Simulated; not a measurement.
**Geometry relaxation, with input and output: NaZn₂₃O₂₄ (part 1 of 3)**

The run: geometry relaxation of NaZn₂₃O₂₄ (defect cell, 48 atoms in the cell). Method and program: DFT PBE, scalar-relativistic, plane waves, PAW, spin-polarised.

The structure derives from an entry of the Crystallography Open Database.

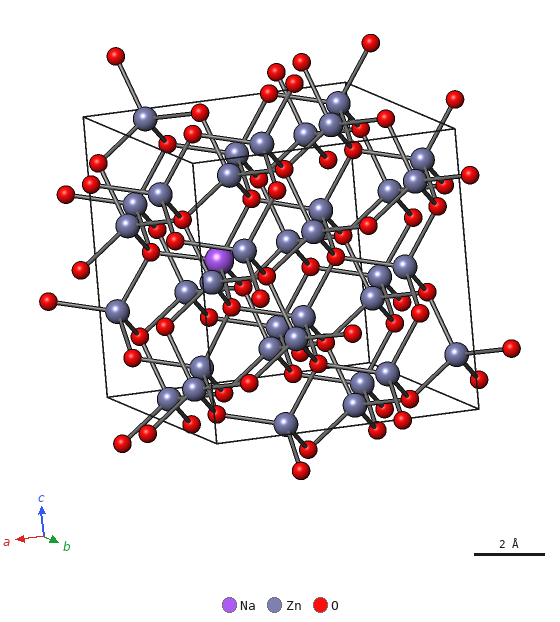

The starting structure (ball-and-stick view of the cell of the calculation, seen at an oblique angle; bonded neighbours outside the cell are drawn too). Near neighbours in the crystal (not all of them lie inside the picture): Na has 4 O at 1.97 to 2.13 Å; Zn has 4 O at 1.95 to 2.07 Å; O has 1 Na at 1.97 to 2.13 Å and 3 Zn at 1.95 to 2.07 Å; O has 4 Zn at 2.00 to 2.01 Å.

### Input
```yaml
crystal:
  lattice:
    - [-6.5589720433, 0.0, -5.2932739845]
    - [3.2794860216, 5.6802364122, -5.2932739845]
    - [3.2794860216, -5.6802364122, -5.2932739845]
  atoms:
    - { symbol: Na, position: [0.6661940832, 0.3335935575, 0.5020997749], spin: 0.2 }
    - { symbol: Zn, position: [0.3333438036, 1.04703e-05, 0.1666771369] }
    - { symbol: Zn, position: [0.5000104703, 0.1666771369, 0.8333438036] }
    - { symbol: Zn, position: [1.04703e-05, 0.1666771369, 0.3333438036] }
    - { symbol: Zn, position: [0.5000104703, 0.6666771369, 0.3333438036] }
    - { symbol: Zn, position: [0.1666771369, 0.3333438036, 1.04703e-05] }
    - { symbol: Zn, position: [0.8333438036, 1.04703e-05, 0.6666771369] }
    - { symbol: Zn, position: [0.6666771369, 0.8333438036, 1.04703e-05] }
    - { symbol: Zn, position: [0.3333438036, 0.5000104703, 0.6666771369] }
    - { symbol: Zn, position: [0.1666771369, 0.8333438036, 0.5000104703] }
    - { symbol: Zn, position: [0.8333438036, 0.5000104703, 0.1666771369] }
    - { symbol: Zn, position: [1.04703e-05, 0.6666771369, 0.8333438036] }
    - { symbol: Zn, position: [0.3333438036, 0.1666771369, 0.5000104703] }
    - { symbol: Zn, position: [1.04703e-05, 0.8333438036, 0.1666771369] }
    - { symbol: Zn, position: [0.1666771369, 1.04703e-05, 0.8333438036] }
    - { symbol: Zn, position: [0.6666771369, 1.04703e-05, 0.3333438036] }
    - { symbol: Zn, position: [0.1666771369, 0.5000104703, 0.3333438036] }
    - { symbol: Zn, position: [0.8333438036, 0.1666771369, 1.04703e-05] }
    - { symbol: Zn, position: [0.5000104703, 0.8333438036, 0.6666771369] }
    - { symbol: Zn, position: [0.3333438036, 0.6666771369, 1.04703e-05] }
    - { symbol: Zn, position: [1.04703e-05, 0.3333438036, 0.6666771369] }
    - { symbol: Zn, position: [0.8333438036, 0.6666771369, 0.5000104703] }
    - { symbol: Zn, position: [0.5000104703, 0.3333438036, 0.1666771369] }
    - { symbol: Zn, position: [0.6666771369, 0.5000104703, 0.8333438036] }
    - { symbol: O, position: [0.540319936, 0.3731720883, 0.7126304814], spin: 0.2 }
    - { symbol: O, position: [0.2069861964, 0.0403195297, 0.3736528631] }
    - { symbol: O, position: [0.3736528631, 0.2069861964, 0.0403195297] }
    - { symbol: O, position: [0.8697862123, 0.2051414452, 0.5353514785], spin: 0.2 }
    - { symbol: O, position: [0.3736528631, 0.7069861964, 0.5403195297] }
    - { symbol: O, position: [0.0403195297, 0.3736528631, 0.2069861964] }
    - { symbol: O, position: [0.7069861964, 0.0403195297, 0.8736528631] }
    - { symbol: O, position: [0.5403195297, 0.8736528631, 0.2069861964] }
    - { symbol: O, position: [0.2069861964, 0.5403195297, 0.8736528631] }
    - { symbol: O, position: [0.0403195297, 0.8736528631, 0.7069861964] }
    - { symbol: O, position: [0.7161445578, 0.5383166137, 0.3748112029], spin: 0.2 }
    - { symbol: O, position: [0.8736528631, 0.7069861964, 0.0403195297] }
    - { symbol: O, position: [0.5312909433, 0.2001232755, 0.368026095], spin: 0.2 }
    - { symbol: O, position: [0.2069861964, 0.8736528631, 0.0403195297] }
    - { symbol: O, position: [0.3736528631, 0.0403195297, 0.7069861964] }
    - { symbol: O, position: [0.8736528631, 0.0403195297, 0.2069861964] }
    - { symbol: O, position: [0.3736528631, 0.5403195297, 0.2069861964] }
    - { symbol: O, position: [0.0403195297, 0.2069861964, 0.8736528631] }
    - { symbol: O, position: [0.7069861964, 0.8736528631, 0.5403195297] }
    - { symbol: O, position: [0.5403195297, 0.7069861964, 0.8736528631] }
    - { symbol: O, position: [0.2069861964, 0.3736528631, 0.5403195297] }
    - { symbol: O, position: [0.0403195297, 0.7069861964, 0.3736528631] }
    - { symbol: O, position: [0.7069861964, 0.3736528631, 0.0403195297] }
    - { symbol: O, position: [0.8736528631, 0.5403195297, 0.7069861964] }
  host:
    lattice:
      - [3.2794860216, 0.0, 0.0]
      - [-1.6397430108, 2.8401182061, 0.0]
      - [0.0, 0.0, 5.2932739845]
    atoms:
      - { symbol: Zn, position: [0.3333333333, 0.6666666667, 0.4999685892] }
      - { symbol: Zn, position: [0.6666666667, 0.3333333333, -3.14108e-05] }
      - { symbol: O, position: [0.6666666667, 0.3333333333, 0.3790414108] }
      - { symbol: O, position: [0.3333333333, 0.6666666667, 0.8790414108] }
basis:
  ecutwfc: 420
  xc_grid: 2
kpoints:
  mp_grid: { grid: [2, 2, 2], shift: [0.5, 0.5, 0.5] }
hamiltonian:
  xc: pbe
scf:
  occupations: { method: gaussian, width: 0.01 }
output:
  forces: true
  stress: false
  eigenvalues: true
  populations: true
  charged_corrections:
    defect_position: [0.66667714, 0.3333438, 0.50001047]
    epsilon: [[10.5581, 0.0, 0.0], [0.0, 10.5581, 0.0], [0.0, 0.0, 11.5842]]
  write_density: true
  write_potential: true
  elf: true
  volumetric_format: npy
magnetization:
  spin_polarized: true
relax:
  adjacent_minimum: "off"
  f_tol: 0.025
  max_steps: 60
```

Machine: 8 threads of INTEL XEON PLATINUM @ 2.10GHz (Emerald Rapids), 24 GiB of memory available, shared host.

Run as:
```bash
dft run input.yaml --threads 8 --pin off --max-ram 22528MiB --backend cpu --events-out ev --progress --plain --runs-dir out
```

### Output
```
Engine: dft, x86_64-unknown-linux-gnu
Pseudopotentials: kind: paw
Pseudopotential: Na, paw, valence charge 9, recommended cutoff 420 eV (normal), Na.paw
Pseudopotential: Zn, paw, valence charge 12, recommended cutoff 420 eV (normal), Zn.paw
Pseudopotential: O, paw, valence charge 6, recommended cutoff 420 eV (normal), O.paw
Functional definition: PBE
  parameter kappa = 0.804
  parameter beta = 0.06672455060314922
  exchange = pbe_x(kappa = kappa, mu = beta*pi^2/3)
  correlation = pbe_c(beta = beta)
Crystal: 48 atoms, lattice volume = 591.627 Å³
Basis set: ecut = 420 eV, 11543 PW (Γ), exchange–correlation on 120×120×120 points (8 copies of the dense FFT grid, shifted against one another)
Bands: 263, of which v1, the nominal top of the filled ones, is band 215 counted from 1 (214 counted from 0)
Symmetry: 1 space group operations
Space group: P1 (ITA 1), of the structure as read, at distance tolerance 8.4e-5 Å
Magnetic group: BNS 1.1 (UNI 1), of the structure as read, at distance tolerance 8.4e-5 Å
k-points: 4 of 8 (time reversal used)
Non-local potential: Na, projectors of the file, l = 0: 3, l = 1: 2, l = 2: 1
Non-local potential: Zn, projectors of the file, l = 0: 2, l = 1: 2, l = 2: 3, l = 3: 1
Non-local potential: O, projectors of the file, l = 0: 2, l = 1: 2, l = 2: 1
PAW form: soft (Blöchl's): semilocal exchange-correlation on the pseudo side does not see the compensation charge
PAW one-centre angular grid: Na, 110 points (default); XC on 64 Gauss nodes
PAW one-centre angular grid: Zn, 590 points (default); XC on 64 Gauss nodes
PAW one-centre angular grid: O, 110 points (default); XC on 64 Gauss nodes
Initial density: superposition of atomic densities (chi_scale 0.1, normalization cell, long waves kept (reshape's long-wave potential 0.03 eV rms))
Starting moments: Σ|m| = 1 μB on 5 of 48 sites
Initial wavefunctions: pseudopotential atomic-orbital guess
Functional: x = pbe(κ = 0.804, μ = 0.2195149727645171), c = pbe(β = 0.06672455060314922)
SCF iter   1: F=—  HF=-91461.896390 eV  |F-HF|=—  |Δ(HF+E_count)|=         —  Δρ=5.15e-2 (↑4.98e-2 ↓5.15e-2)  dr2=3.55e1  dr2_m=1.68e-1  M=0.010 μB ∫|m|=0.231 μB  β_m=0.30  ethr=3.10e-3  ⟨swp⟩=5.8  Hψ=8766  notcnv=0  defer=8
preconditioner: auto → Resta (q_TF=auto, 2.586 Å⁻¹)  ε∞=6.1  [insulator: Δε(μ)=0.032 eV  Ē_g=13.936 eV  σ=0.010 eV  W_gap=0.97  n_scr=172 (ndim 8)  ℏωp=31.5 eV  f_vac=0.001  D(μ)=3.73/eV (n_scr^D=12)  ε∞_Penn≈6.1]
spin=Collinear: Resta preconditioning applied to the charge; magnetization (m = ρ↑ − ρ↓) channel mixes plain (no charge-response kernel on spin).
SCF iter   2: F=—  HF=-91453.465754 eV  |F-HF|=—  |Δ(HF+E_count)|=    8.43e0  Δρ=2.74e-2 (↑2.64e-2 ↓2.74e-2)  dr2=1.16e1  dr2_m=8.76e-2  M=0.007 μB ∫|m|=0.200 μB  β_m=0.30  ethr=3.10e-3  ⟨swp⟩=2.1  Hψ=4141  notcnv=0  defer=352
SCF iter   3: F=—  HF=-91450.175666 eV  |F-HF|=—  |Δ(HF+E_count)|=    3.29e0  Δρ=8.42e-3 (↑8.42e-3 ↓8.32e-3)  dr2=1.71e0  dr2_m=4.51e-2  M=0.029 μB ∫|m|=0.171 μB  β_m=0.30  ethr=2.71e-3  ⟨swp⟩=2.0  Hψ=4168  notcnv=0  defer=352
SCF iter   4: F=—  HF=-91449.484991 eV  |F-HF|=—  |Δ(HF+E_count)|=   6.91e-1  Δρ=4.17e-3 (↑4.17e-3 ↓3.83e-3)  dr2=2.03e-1  dr2_m=2.41e-2  M=0.032 μB ∫|m|=0.146 μB  β_m=0.30  ethr=3.99e-4  ⟨swp⟩=2.1  Hψ=3506  notcnv=0  defer=352
SCF iter   5: F=—  HF=-91449.603955 eV  |F-HF|=—  |Δ(HF+E_count)|=   1.19e-1  Δρ=3.86e-3 (↑3.86e-3 ↓3.80e-3)  dr2=1.34e-1  dr2_m=1.36e-2  M=0.023 μB ∫|m|=0.121 μB  β_m=0.30  ethr=4.74e-5  ⟨swp⟩=2.0  Hψ=3504  notcnv=0  defer=352
SCF iter   6: F=—  HF=-91449.609538 eV  |F-HF|=—  |Δ(HF+E_count)|=   5.58e-3  Δρ=1.83e-3 (↑1.08e-3 ↓1.83e-3)  dr2=1.18e-2  dr2_m=7.99e-3  M=0.010 μB ∫|m|=0.100 μB  β_m=0.30  ethr=3.12e-5  ⟨swp⟩=2.0  Hψ=3672  notcnv=0  defer=352
SCF iter   7: F=—  HF=-91449.604542 eV  |F-HF|=—  |Δ(HF+E_count)|=   5.00e-3  Δρ=1.11e-3 (↑1.11e-3 ↓9.11e-4)  dr2=2.20e-3  dr2_m=4.66e-3  M=0.007 μB ∫|m|=0.083 μB  β_m=0.30  ethr=2.76e-6  ⟨swp⟩=2.1  Hψ=3770  notcnv=0  defer=352
Mixer restart at iter 7: flushing history
spin-set hold released at iteration 7 (site moments contracting): the magnetisation degrees of freedom join the quasi-Newton model from the next iteration; the mixer history was flushed
SCF iter   8: F=—  HF=-91449.608355 eV  |F-HF|=—  |Δ(HF+E_count)|=   3.81e-3  Δρ=8.03e-4 (↑8.03e-4 ↓8.03e-4)  dr2=1.01e-3  dr2_m=2.80e-3  M=0.003 μB ∫|m|=0.068 μB  β_m=0.65  ethr=5.13e-7  ⟨swp⟩=2.1  Hψ=3663  notcnv=0  defer=352
SCF iter   9: F=—  HF=-91449.614818 eV  |F-HF|=—  |Δ(HF+E_count)|=   6.46e-3  Δρ=5.17e-4 (↑5.17e-4 ↓2.44e-4)  dr2=3.22e-3  dr2_m=1.86e-4  M=0.000 μB ∫|m|=0.024 μB  β_m=0.58  ethr=2.35e-7  ⟨swp⟩=2.0  Hψ=3500  notcnv=0  defer=352
SCF iter  10: F=—  HF=-91449.614237 eV  |F-HF|=—  |Δ(HF+E_count)|=   5.82e-4  Δρ=1.35e-4 (↑7.73e-5 ↓1.35e-4)  dr2=2.12e-4  dr2_m=2.16e-5  M=0.000 μB ∫|m|=0.009 μB  β_m=0.60  ethr=2.35e-7  ⟨swp⟩=2.0  Hψ=3302  notcnv=0  defer=352
SCF iter  11: F=—  HF=-91449.614241 eV  |F-HF|=—  |Δ(HF+E_count)|=   4.30e-6  Δρ=6.99e-5 (↑6.99e-5 ↓5.22e-5)  dr2=5.77e-5  dr2_m=8.26e-6  M=0.000 μB ∫|m|=0.006 μB  β_m=0.60  ethr=4.94e-8  ⟨swp⟩=2.0  Hψ=3276  notcnv=0  defer=352
SCF iter  12: F=—  HF=-91449.614252 eV  |F-HF|=—  |Δ(HF+E_count)|=   1.14e-5  Δρ=3.08e-5 (↑2.93e-5 ↓3.08e-5)  dr2=7.38e-6  dr2_m=3.42e-6  M=0.000 μB ∫|m|=0.004 μB  β_m=0.80  ethr=3.64e-9  ⟨swp⟩=16.1  Hψ=21379  notcnv=0
SCF iter  13: F=—  HF=-91449.614262 eV  |F-HF|=—  |Δ(HF+E_count)|=   9.66e-6  Δρ=2.02e-5 (↑1.99e-5 ↓2.02e-5)  dr2=5.80e-6  dr2_m=4.64e-7  M=0.000 μB ∫|m|=0.001 μB  β_m=0.74  ethr=1.72e-9  ⟨swp⟩=10.2  Hψ=17077  notcnv=0
SCF iter  14: F=-91449.614262 eV  HF=-91449.614262 eV  |F-HF|=6.80e-7  |Δ(HF+E_count)|=   1.87e-7  Δρ=6.31e-6 (↑6.31e-6 ↓6.26e-6)  dr2=8.43e-7  dr2_m=1.08e-8  M=-0.000 μB ∫|m|=0.000 μB  ethr=1.35e-9  ⟨swp⟩=10.2  Hψ=16053  notcnv=0
WARN: the starting moments were not kept: the SCF closed with an absolute magnetisation of 2.4e-4 μB, where they sum to 1 μB in size (5 sites). That is at most 0.1 of that sum. Measured as dr2_m measures the in/out step, that magnetisation stands 3.7e-9 eV from none, at or under the dr2_threshold of 1.6e-5 eV: it is no larger than a step whose dr2_m would equal this threshold. The system may hold no moment; this SCF shows only that its start led to no more than that. To try another start: raise the starting moments (crystal.atoms[].spin, magnetization.per_species, magnetization.initial_magnetization, or on a non-collinear deck that types none of these the spinor_matrix: blocks that start its atoms; where the total moment is fixed, keep their sum and leave initial_magnetization as it is; typed ones take the place of any that the run laid by itself, positive ones on a crystal's lanthanoids without a Hubbard term where scf.initial_density.shell_occupations: [] is typed) or, if the notice of its spin-set hold's release reads "site moments contracting" or "site moments show no strong build", lengthen the hold (scf.mixing.spin_hold: { on: { confirm: 4 } }). Each may lead to a state that holds a moment. A second SCF, from the converged charge density, with the starting moments and any scf.initial_density.shell_occupations laid on it anew, would have followed, and was not run: the deck does not ask for one (magnetization.retry_lost_moments is false, the default). To let it run, set magnetization.retry_lost_moments: true and run the deck again, where that key's refused combinations let it; where memory then withholds it, that run's warning says so.
SCF 1 converged in 14 iterations: F = -91449.614262 eV  dr2 = 8.43e-7
  greatest PAW one-centre occupation: 1.000 electrons in one spin orbital (limit 2), on the Na atom at site 0 (counted from 0), in its partial waves of l = 1
relax step   1: F+E_penalty+E_count = -91449.61426164 eV  Δ(F+E_penalty+E_count) = +0.000e0 eV  max|allowed force component| = 2.173e0 eV/Å  Δτ_max = 0.0000 Å  (14 SCF iters, dr2 threshold 1.56e-5 eV, accepted)
Initial density: handed on by an earlier stage of this run
Starting moments: Σ|m| = 1 μB on 5 of 48 sites; this step starts from the density that it was given
Initial wavefunctions: those handed on with the density
iter 1 solved again at ethr=8.00e-6 eV; its pass at ethr=3.10e-3 eV (dr2=3.43e-2 eV) is discarded
SCF iter   1: F=—  HF=-91450.059433 eV  |F-HF|=—  |Δ(HF+E_count)|=         —  Δρ=2.20e-3 (↑2.20e-3 ↓1.80e-3)  dr2=3.46e-2  dr2_m=2.10e-3  M=-0.000 μB ∫|m|=0.015 μB  β_m=0.30  ethr=8.00e-6  ⟨swp⟩=2.8  Hψ=6801  notcnv=0  defer=352
preconditioner: auto → Resta (q_TF=auto, 2.586 Å⁻¹)  ε∞=7.2  [insulator: Δε(μ)=0.052 eV  Ē_g=12.699 eV  σ=0.010 eV  W_gap=1.00  n_scr=172 (ndim 8)  ℏωp=31.5 eV  f_vac=0.047  D(μ)=0.08/eV (n_scr^D=0)  ε∞_Penn≈7.2]
spin=Collinear: Resta preconditioning applied to the charge; magnetization (m = ρ↑ − ρ↓) channel mixes plain (no charge-response kernel on spin).
SCF iter   2: F=—  HF=-91450.054997 eV  |F-HF|=—  |Δ(HF+E_count)|=   4.44e-3  Δρ=1.42e-3 (↑1.42e-3 ↓1.08e-3)  dr2=9.90e-3  dr2_m=1.14e-3  M=-0.000 μB ∫|m|=0.011 μB  β_m=0.44  ethr=8.00e-6  ⟨swp⟩=2.0  Hψ=3312  notcnv=0  defer=352
SCF iter   3: F=—  HF=-91450.054512 eV  |F-HF|=—  |Δ(HF+E_count)|=   4.85e-4  Δρ=6.01e-4 (↑6.01e-4 ↓4.85e-4)  dr2=2.44e-3  dr2_m=2.64e-4  M=-0.000 μB ∫|m|=0.006 μB  β_m=0.53  ethr=2.31e-6  ⟨swp⟩=2.0  Hψ=3311  notcnv=0  defer=352
SCF iter   4: F=—  HF=-91450.054659 eV  |F-HF|=—  |Δ(HF+E_count)|=   1.47e-4  Δρ=1.23e-4 (↑1.04e-4 ↓1.23e-4)  dr2=3.64e-4  dr2_m=8.43e-6  M=0.000 μB ∫|m|=0.001 μB  β_m=0.59  ethr=5.68e-7  ⟨swp⟩=2.0  Hψ=3280  notcnv=0  defer=352
SCF iter   5: F=—  HF=-91450.054640 eV  |F-HF|=—  |Δ(HF+E_count)|=   1.89e-5  Δρ=6.51e-5 (↑6.17e-5 ↓6.51e-5)  dr2=1.32e-4  dr2_m=4.53e-7  M=0.000 μB ∫|m|=0.000 μB  β_m=0.66  ethr=8.50e-8  ⟨swp⟩=2.0  Hψ=3276  notcnv=0  defer=352
SCF iter   6: F=-91450.054609 eV  HF=-91450.054619 eV  |F-HF|=9.24e-6  |Δ(HF+E_count)|=   2.18e-5  Δρ=2.67e-5 (↑2.58e-5 ↓2.67e-5)  dr2=1.82e-5  dr2_m=1.62e-7  M=0.000 μB ∫|m|=0.000 μB  ethr=2.33e-8  ⟨swp⟩=16.0  Hψ=19443  notcnv=0
the starting moments were not kept: the SCF closed with an absolute magnetisation of 1.8e-4 μB, where they sum to 1 μB in size (5 sites). That is at most 0.1 of that sum. Measured as dr2_m measures the in/out step, that magnetisation stands 4.3e-9 eV from none, at or under the dr2_threshold of 1.0e-4 eV: it is no larger than a step whose dr2_m would equal this threshold.
SCF 2 converged in 6 iterations: F = -91450.054609 eV  dr2 = 1.82e-5
[... from here on the iterations of each SCF are left out, up to the last one ...]
relax step   2: F+E_penalty+E_count = -91450.05460935 eV  Δ(F+E_penalty+E_count) = -4.403e-1 eV  max|allowed force component| = 1.293e0 eV/Å  Δτ_max = 0.0823 Å  (6 SCF iters, dr2 threshold 1.00e-4 eV, accepted)
preconditioner: auto → Resta (q_TF=auto, 2.586 Å⁻¹)  ε∞=7.1  [insulator: Δε(μ)=0.057 eV  Ē_g=12.728 eV  σ=0.010 eV  W_gap=1.00  n_scr=172 (ndim 8)  ℏωp=31.5 eV  f_vac=0.049  D(μ)=0.02/eV (n_scr^D=0)  ε∞_Penn≈7.1]
spin=Collinear: Resta preconditioning applied to the charge; magnetization (m = ρ↑ − ρ↓) channel mixes plain (no charge-response kernel on spin).
the starting moments were not kept: the SCF closed with an absolute magnetisation of 1.4e-4 μB, where they sum to 1 μB in size (5 sites). That is at most 0.1 of that sum. Measured as dr2_m measures the in/out step, that magnetisation stands 3.5e-9 eV from none, at or under the dr2_threshold of 1.0e-4 eV: it is no larger than a step whose dr2_m would equal this threshold.
SCF 3 converged in 7 iterations: F = -91450.350219 eV  dr2 = 1.88e-5
relax step   3: F+E_penalty+E_count = -91450.35021901 eV  Δ(F+E_penalty+E_count) = -2.956e-1 eV  max|allowed force component| = 7.956e-2 eV/Å  Δτ_max = 0.1562 Å  (7 SCF iters, dr2 threshold 1.00e-4 eV, accepted)
preconditioner: auto → Resta (q_TF=auto, 2.586 Å⁻¹)  ε∞=7.1  [insulator: Δε(μ)=0.055 eV  Ē_g=12.726 eV  σ=0.010 eV  W_gap=1.00  n_scr=172 (ndim 8)  ℏωp=31.5 eV  f_vac=0.050  D(μ)=0.05/eV (n_scr^D=0)  ε∞_Penn≈7.1]
spin=Collinear: Resta preconditioning applied to the charge; magnetization (m = ρ↑ − ρ↓) channel mixes plain (no charge-response kernel on spin).
the starting moments were not kept: the SCF closed with an absolute magnetisation of 2.6e-6 μB, where they sum to 1 μB in size (5 sites). That is at most 0.1 of that sum. Measured as dr2_m measures the in/out step, that magnetisation stands 1.0e-12 eV from none, at or under the dr2_threshold of 1.0e-7 eV: it is no larger than a step whose dr2_m would equal this threshold.
SCF 4 converged in 9 iterations: F = -91450.352670 eV  dr2 = 2.06e-8
relax step   4: F+E_penalty+E_count = -91450.35267005 eV  Δ(F+E_penalty+E_count) = -2.451e-3 eV  max|allowed force component| = 2.534e-2 eV/Å  Δτ_max = 0.0206 Å  (9 SCF iters, accepted)
SCF iter   1: F=—  HF=-91450.353160 eV  |F-HF|=—  |Δ(HF+E_count)|=         —  Δρ=2.13e-4 (↑2.12e-4 ↓2.13e-4)  dr2=4.67e-4  dr2_m=5.38e-6  M=0.000 μB ∫|m|=0.001 μB  β_m=0.30  ethr=1.09e-6  ⟨swp⟩=2.0  Hψ=4208  notcnv=0  defer=352
preconditioner: auto → Resta (q_TF=auto, 2.586 Å⁻¹)  ε∞=7.1  [insulator: Δε(μ)=0.056 eV  Ē_g=12.725 eV  σ=0.010 eV  W_gap=1.00  n_scr=172 (ndim 8)  ℏωp=31.5 eV  f_vac=0.050  D(μ)=0.04/eV (n_scr^D=0)  ε∞_Penn≈7.1]
spin=Collinear: Resta preconditioning applied to the charge; magnetization (m = ρ↑ − ρ↓) channel mixes plain (no charge-response kernel on spin).
SCF iter   2: F=—  HF=-91450.353054 eV  |F-HF|=—  |Δ(HF+E_count)|=   1.05e-4  Δρ=1.45e-4 (↑1.44e-4 ↓1.45e-4)  dr2=2.02e-4  dr2_m=2.76e-6  M=0.000 μB ∫|m|=0.000 μB  β_m=0.57  ethr=1.09e-7  ⟨swp⟩=1.0  Hψ=2424  notcnv=0  defer=352
SCF iter   3: F=—  HF=-91450.352981 eV  |F-HF|=—  |Δ(HF+E_count)|=   7.35e-5  Δρ=3.83e-5 (↑3.80e-5 ↓3.83e-5)  dr2=2.81e-5  dr2_m=1.10e-7  M=-0.000 μB ∫|m|=0.000 μB  β_m=0.52  ethr=4.72e-8  ⟨swp⟩=2.0  Hψ=3350  notcnv=0  defer=352
SCF iter   4: F=—  HF=-91450.352974 eV  |F-HF|=—  |Δ(HF+E_count)|=   7.28e-6  Δρ=9.44e-6 (↑9.11e-6 ↓9.44e-6)  dr2=2.45e-6  dr2_m=1.35e-8  M=-0.000 μB ∫|m|=0.000 μB  β_m=0.76  ethr=6.55e-9  ⟨swp⟩=2.0  Hψ=3276  notcnv=0  defer=352
SCF iter   5: F=—  HF=-91450.352975 eV  |F-HF|=—  |Δ(HF+E_count)|=   1.17e-6  Δρ=9.45e-6 (↑9.44e-6 ↓9.45e-6)  dr2=2.12e-6  dr2_m=3.60e-10  M=-0.000 μB ∫|m|=0.000 μB  β_m=0.62  ethr=5.71e-10  ⟨swp⟩=2.0  Hψ=3460  notcnv=0  defer=352
SCF iter   6: F=—  HF=-91450.352974 eV  |F-HF|=—  |Δ(HF+E_count)|=   4.03e-7  Δρ=1.60e-6 (↑1.60e-6 ↓1.59e-6)  dr2=1.01e-7  dr2_m=1.82e-11  M=-0.000 μB ∫|m|=0.000 μB  β_m=0.80  ethr=4.94e-10  ⟨swp⟩=2.0  Hψ=3297  notcnv=0  defer=352
SCF iter   7: F=-91450.352974 eV  HF=-91450.352974 eV  |F-HF|=1.48e-8  |Δ(HF+E_count)|=   3.39e-8  Δρ=1.14e-6 (↑1.14e-6 ↓1.14e-6)  dr2=3.11e-8  dr2_m=5.75e-12  M=-0.000 μB ∫|m|=0.000 μB  ethr=2.33e-11  ⟨swp⟩=12.2  Hψ=14914  notcnv=0
the starting moments were not kept: the SCF closed with an absolute magnetisation of 1.0e-6 μB, where they sum to 1 μB in size (5 sites). That is at most 0.1 of that sum. Measured as dr2_m measures the in/out step, that magnetisation stands 1.3e-13 eV from none, at or under the dr2_threshold of 1.0e-7 eV: it is no larger than a step whose dr2_m would equal this threshold.
SCF 5 converged in 7 iterations: F = -91450.352974 eV  dr2 = 3.11e-8
relax step   5: F+E_penalty+E_count = -91450.35297438 eV  Δ(F+E_penalty+E_count) = -3.043e-4 eV  max|allowed force component| = 1.251e-3 eV/Å  Δτ_max = 0.0031 Å  (7 SCF iters, accepted)
```

Time and hardware: the PBE relaxation behind this (48 atoms in its input) took 2 min of wall time on 8 threads of Intel Xeon Platinum 8581C (Emerald Rapids). The machine was shared with other jobs. The program was a development build.
